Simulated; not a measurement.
**FeSe2: one cell, many SCF starts**

How much does the result for FeSe2 depend on the starting moments? The same cell is run from several starts. We look at FeSe$_{2}$: its experimental structure (space group Pnnm), with 6 atoms per cell. Source: COD entry 9017436; the sample's temperature and pressure aren't taken into account.

Program: an electronic-structure code. Level of theory: DFT PBEsol, PAW, plane waves, scalar-relativistic. These are calculated values, not measurements.

**1. The starting structure**

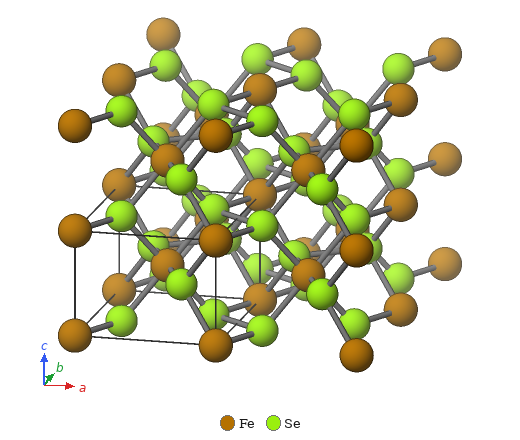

The starting structure, seen slightly off an axis (iron orange, selenium green). 2×2×2 cells are drawn. Atoms on the faces are drawn again on the opposite ones.

Structure file:

```cif
data_structure
_symmetry_space_group_name_H-M 'P 1'
_symmetry_Int_Tables_number 1
_cell_length_a 4.7885
_cell_length_b 5.7782
_cell_length_c 3.5821
_cell_angle_alpha 90.000
_cell_angle_beta 90.000
_cell_angle_gamma 90.000
_cell_volume 99.11
loop_
_atom_site_label
_atom_site_type_symbol
_atom_site_fract_x
_atom_site_fract_y
_atom_site_fract_z
_atom_site_occupancy
Fe1 Fe 0.00000 0.00000 0.00000 1
Fe2 Fe 0.50000 0.50000 0.50000 1
Se1 Se 0.21480 0.36920 0.00000 1
Se2 Se 0.78520 0.63080 0.00000 1
Se3 Se 0.71480 0.13080 0.50000 1
Se4 Se 0.28520 0.86920 0.50000 1
```

In tables a label like Se6 counts atoms in the order of input.yaml; a structure file may count by element.

The first starts: parallel moments, plain SCF; opposed moments +-, plain SCF; no spin polarisation; spin on, no moments given (the program may seed its own), plain SCF. Further starts follow from what these give.

A plain SCF has the search for lower states switched off and ends at the first converged state. Ends within 0.2 meV/atom and 0.1 μB count as one state.

Site moments are integrals over atomic spheres and don't add up to the total.

**2. Parallel moments, plain SCF**

File input.yaml:

```yaml
crystal:
  lattice:
    - [4.7885, 0.0, 0.0]
    - [0.0, 5.7782, 0.0]
    - [0.0, 0.0, 3.5821]
  atoms:
    - { symbol: Fe, position: [0.0, 0.0, 0.0], spin: 4.0 }
    - { symbol: Fe, position: [0.5, 0.5, 0.5], spin: 4.0 }
    - { symbol: Se, position: [0.2148, 0.3692, 0.0] }
    - { symbol: Se, position: [0.7852, 0.6308, 0.0] }
    - { symbol: Se, position: [0.7148, 0.1308, 0.5] }
    - { symbol: Se, position: [0.2852, 0.8692, 0.5] }
magnetization:
  spin_polarized: true
hamiltonian:
  xc: pbesol
  pseudopotentials: { kind: paw }
basis:
  ecutwfc: 420
kpoints:
  mp_grid: { grid: [4, 4, 6] }
scf:
  occupations: { method: fermi_dirac, width: 0.05 }
  lower_state_search: "off"
output:
  forces: true
  stress: true
```

Standard output, cut to the lines that bear on the results:

```text
[...]
Pseudopotentials: kind: paw
Pseudopotential: Fe, paw, valence charge 16, recommended cutoff 420 eV (normal), Fe.paw
Pseudopotential: Se, paw, valence charge 16, recommended cutoff 420 eV (normal), Se.paw
Functional definition: PBEsol
[...]
Crystal: 6 atoms, lattice volume = 99.113 Å³
Basis set: ecut = 420 eV, 1917 PW (Γ), exchange–correlation on 72×80×48 points (8 copies of the dense FFT grid, shifted against one another)
Bands: 63, of which v1, the nominal top of the filled ones, is band 48 counted from 1 (47 counted from 0)
Symmetry: 8 space group operations
Space group: Pnnm (ITA 58), of the structure as read, at distance tolerance 4.6e-5 Å
Magnetic group: BNS 58.393 (UNI 491), of the structure as read, at distance tolerance 4.6e-5 Å
k-points: 36 of 96
[...]
Starting moments: Σ|m| = 8 μB on 2 of 6 sites
[...]
SCF iter   1: F=—  HF=-30603.312429 eV  |F-HF|=—  |Δ(HF+E_count)|=         —  Δρ=2.73e-1 (↑4.85e-2 ↓2.73e-1)  dr2=8.41e1  dr2_m=1.99e1  M=1.334 μB ∫|m|=2.678 μB  β_m=0.30  ethr=3.10e-3  ⟨swp⟩=5.8  Hψ=15766  notcnv=0  defer=19
[...]
spin=Collinear: Kerker preconditioning applied to the charge; magnetization (m = ρ↑ − ρ↓) channel mixes plain (no charge-response kernel on spin).
[...]
spin-set hold released at iteration 2 (the charge has settled, or the pull on large starting moments outlasts its swing): the magnetisation degrees of freedom join the quasi-Newton model from the next iteration; the mixer history was flushed
[...]
WARN: the starting moments were not kept: the SCF closed with an absolute magnetisation of 5.3e-6 μB, where they sum to 8 μB in size (2 sites). That is at most 0.1 of that sum. Measured as dr2_m measures the in/out step, that magnetisation stands 7.1e-12 eV from none, at or under the [...]
SCF converged after 28 iterations
an eigenvalue changed by more than its tolerance at an iteration that met the thresholds in force, so the SCF went on 1 time: the last check found none over its tolerance
Magnetization: 0.0000 μB (48.0000 up, 48.0000 down)
Absolute magnetization: 0.0000 μB (∫|ρ↑−ρ↓|, with the PAW one-centre terms)
Spin contamination: 0.0000 ħ² per cell (⟨S²⟩ above its minimum at these occupations)
Per-site moments (μB) at R_I (Å): [(1.2952101214708515e-6, 0.9769349532137672), (1.2952101215268406e-6, 0.9769349532137672), (-3.3864626524203324e-7, 0.9769349532137672), (-3.386462652044771e-7, 0.9769349532137674), (-3.386462651171832e-7, 0.9769349532137674), (-3.3864626512377283e-7, [...]
Free energy (F): -30597.246796 eV
[...]
E sigma→0 (E₀):  -30597.246182 eV
Entropy (-TS):   -0.001227 eV (-0.204 meV/atom)
Fermi energy:    13.683344 eV
[...]
--- Forces (eV/Å), atoms counted from 1 ---
  atom   1  Fe    -0.00000000    -0.00000000     0.00000000
  atom   2  Fe     0.00000000    -0.00000000     0.00000000
  atom   3  Se     0.25037836    -0.13184363     0.00000000
  atom   4  Se    -0.25037836     0.13184363     0.00000000
  atom   5  Se     0.25037836     0.13184363     0.00000000
  atom   6  Se    -0.25037836    -0.13184363     0.00000000
[...]
--- Stress (GPa, compression-positive) ---
       -4.726405       0.000000       0.000000
        0.000000      -5.685525       0.000000
        0.000000       0.000000      -5.034244
  P = ⅓ Tr σ = -5.1487 GPa (-51.487 kbar)
```

It took 30 s on 2 threads of an Arm CPU, shared host; peak memory 0.6 GiB.

The state reached is non-magnetic, a gap of 0.42 eV on the k-mesh.

**3. Opposed moments +-, plain SCF**

input.yaml: that of step 2 with these lines changed.

```diff
@@ -7,3 +7,3 @@
     - { symbol: Fe, position: [0.0, 0.0, 0.0], spin: 4.0 }
-    - { symbol: Fe, position: [0.5, 0.5, 0.5], spin: 4.0 }
+    - { symbol: Fe, position: [0.5, 0.5, 0.5], spin: -4.0 }
     - { symbol: Se, position: [0.2148, 0.3692, 0.0] }
```

Standard output, cut to the lines that bear on the results:

```text
[... 10 lines as in an earlier run ...]
Symmetry: 4 space group operations
Space group: P2/m (ITA 10), of the structure as read, at distance tolerance 4.6e-5 Å
Magnetic group: BNS 58.397 (UNI 495), of the structure as read, at distance tolerance 4.6e-5 Å
k-points: 40 of 96
[... 8 lines as in an earlier run ...]
Starting moments: Σ|m| = 8 μB on 2 of 6 sites
Starting magnetic order: altermagnet, d-wave, planar spin-momentum locking; spin-degenerate planes through Γ normal to [0 1 0], [1 0 0] of the run's lattice
[... 2 lines as in an earlier run ...]
SCF iter   1: F=—  HF=-30603.349159 eV  |F-HF|=—  |Δ(HF+E_count)|=         —  Δρ=1.90e-1 (↑1.90e-1 ↓1.90e-1)  dr2=7.97e1  dr2_m=1.88e1  M=0.000 μB ∫|m|=2.599 μB  β_m=0.30  ethr=3.10e-3  ⟨swp⟩=5.6  Hψ=17589  notcnv=0  defer=64
[...]
[... 1 line as in an earlier run ...]
[...]
[... 1 line as in an earlier run ...]
[...]
SCF iter  21: F=-30597.246796 eV  HF=-30597.246796 eV  |F-HF|=5.02e-9  |Δ(HF+E_count)|=  1.89e-10  Δρ=1.23e-6 (↑1.23e-6 ↓1.20e-6)  dr2=5.76e-9  dr2_m=5.12e-11  M=-0.000 μB ∫|m|=0.000 μB  ethr=2.70e-11  ⟨swp⟩=2.0  Hψ=12555  notcnv=0
WARN: the starting moments were not kept: the SCF closed with an absolute magnetisation of 1.6e-5 μB, where they sum to 8 μB in size (2 sites). That is at most 0.1 of that sum. Measured as dr2_m measures the in/out step, that magnetisation stands 1.4e-10 eV from none, at or under the [...]
SCF converged after 21 iterations
Magnetization: -0.0000 μB (48.0000 up, 48.0000 down)
Absolute magnetization: 0.0000 μB (∫|ρ↑−ρ↓|, with the PAW one-centre terms)
Spin contamination: 0.0000 ħ² per cell (⟨S²⟩ above its minimum at these occupations)
Per-site moments (μB) at R_I (Å): [(-6.413314880543662e-6, 0.9769349532137672), (6.149545250318019e-6, 0.9769349532137672), (-1.5786502541541754e-7, 0.9769349532137672), (-1.5786502542623757e-7, 0.9769349532137674), (2.421230586852524e-7, 0.9769349532137674), (2.4212305842687276e-7, [...]
Free energy (F): -30597.246796 eV
[...]
E sigma→0 (E₀):  -30597.246182 eV
Entropy (-TS):   -0.001227 eV (-0.204 meV/atom)
Fermi energy:    13.683292 eV
[... 29 lines left out: energy terms, forces, stress ...]
```

Wall time 24 s (2 threads of an Arm CPU, shared host); peak memory 0.63 GiB.

The run ends in the same state as step 2 (non-magnetic); it took 21 iterations.

**4. No spin polarisation**

input.yaml: that of step 3 with these lines changed.

```diff
@@ -6,4 +6,4 @@
   atoms:
-    - { symbol: Fe, position: [0.0, 0.0, 0.0], spin: 4.0 }
-    - { symbol: Fe, position: [0.5, 0.5, 0.5], spin: -4.0 }
+    - { symbol: Fe, position: [0.0, 0.0, 0.0] }
+    - { symbol: Fe, position: [0.5, 0.5, 0.5] }
     - { symbol: Se, position: [0.2148, 0.3692, 0.0] }
@@ -12,4 +12,2 @@
     - { symbol: Se, position: [0.2852, 0.8692, 0.5] }
-magnetization:
-  spin_polarized: true
 hamiltonian:
```

Standard output, cut to the lines that bear on the results:

```text
[... 9 lines as in an earlier run ...]
Bands: 54, of which v1, the nominal top of the filled ones, is band 48 counted from 1 (47 counted from 0)
[... 10 lines as in an earlier run ...]
[...]
[... 2 lines as in an earlier run ...]
SCF iter   1: F=—  HF=-30597.265408 eV  |F-HF|=—  |Δ(HF+E_count)|=         —  Δρ=1.45e-2  dr2=1.43e-1  ethr=1.77e-3  ⟨swp⟩=6.0  Hψ=6621  notcnv=0
[...]
SCF iter   8: F=-30597.246796 eV  HF=-30597.246796 eV  |F-HF|=2.63e-8  |Δ(HF+E_count)|=   1.03e-7  Δρ=8.94e-6  dr2=6.77e-8  ethr=1.04e-10  ⟨swp⟩=3.9  Hψ=7948  notcnv=0
[...]
SCF converged after 8 iterations
Free energy (F): -30597.246796 eV
[...]
E sigma→0 (E₀):  -30597.246182 eV
Entropy (-TS):   -0.001227 eV (-0.204 meV/atom)
Fermi energy:    13.683271 eV
[... 29 lines left out: energy terms, forces, stress ...]
```

Run time: 4.9 s. Hardware: 2 threads of an Arm CPU, shared host; peak memory 0.46 GiB.

Nothing new: the 8 iterations lead to the state found in step 2 (non-magnetic).

**5. Spin on, no moments given (the program may seed its own), plain SCF**

input.yaml: that of step 4 with these lines changed.

```diff
@@ -25 +25,3 @@
   stress: true
+magnetization:
+  spin_polarized: true
```

Standard output, cut to the lines that bear on the results:

```text
[... 9 lines as in an earlier run ...]
Bands: 58, of which v1, the nominal top of the filled ones, is band 48 counted from 1 (47 counted from 0)
[... 13 lines as in an earlier run ...]
SCF iter   1: F=—  HF=-30618.710201 eV  |F-HF|=—  |Δ(HF+E_count)|=         —  Δρ=1.98e-1 (↑1.98e-1 ↓1.98e-1)  dr2=1.82e2  dr2_m=0.00e0  M=0.000 μB ∫|m|=0.000 μB  β_m=0.30  ethr=3.10e-3  ⟨swp⟩=5.9  Hψ=6744  notcnv=0  defer=14
[...]
[... 1 line as in an earlier run ...]
[...]
spin=Collinear: Resta preconditioning applied to the charge; magnetization (m = ρ↑ − ρ↓) channel mixes plain (no charge-response kernel on spin).
[...]
SCF iter  20: F=-30597.246796 eV  HF=-30597.246796 eV  |F-HF|=4.13e-9  |Δ(HF+E_count)|=   4.47e-9  Δρ=1.08e-6 (↑1.08e-6 ↓1.08e-6)  dr2=6.69e-9  dr2_m=0.00e0  M=0.000 μB ∫|m|=0.000 μB  ethr=8.09e-11  ⟨swp⟩=2.6  Hψ=6896  notcnv=0
[...]
this state was not tested for a lower state beside it, because too few of the mixer's solves of this state at the end of the SCF gave a reading for the test (the SCF was short, the solves that were read can be of a state that the SCF has left, the mixer's history had been emptied shortly [...]
SCF converged after 20 iterations
an eigenvalue changed by more than its tolerance at an iteration that met the thresholds in force, so the SCF went on 1 time: the last check found none over its tolerance
Magnetization: 0.0000 μB (48.0000 up, 48.0000 down)
Absolute magnetization: 0.0000 μB (∫|ρ↑−ρ↓|)
Spin contamination: 0.0000 ħ² per cell (⟨S²⟩ above its minimum at these occupations)
Per-site moments (μB) at R_I (Å): [(0.0, 0.9769349532137672), (0.0, 0.9769349532137672), (0.0, 0.9769349532137672), (0.0, 0.9769349532137674), (0.0, 0.9769349532137674), (0.0, 0.9769349532137672)]
Free energy (F): -30597.246796 eV
[...]
E sigma→0 (E₀):  -30597.246182 eV
Entropy (-TS):   -0.001227 eV (-0.204 meV/atom)
Fermi energy:    13.683323 eV
[... 29 lines left out: energy terms, forces, stress ...]
```

Wall time 19 s (2 threads of an Arm CPU, shared host); peak memory 0.57 GiB.

Nothing new: the 20 iterations lead to the state found in step 2 (non-magnetic).

[end of part 1 of 2]
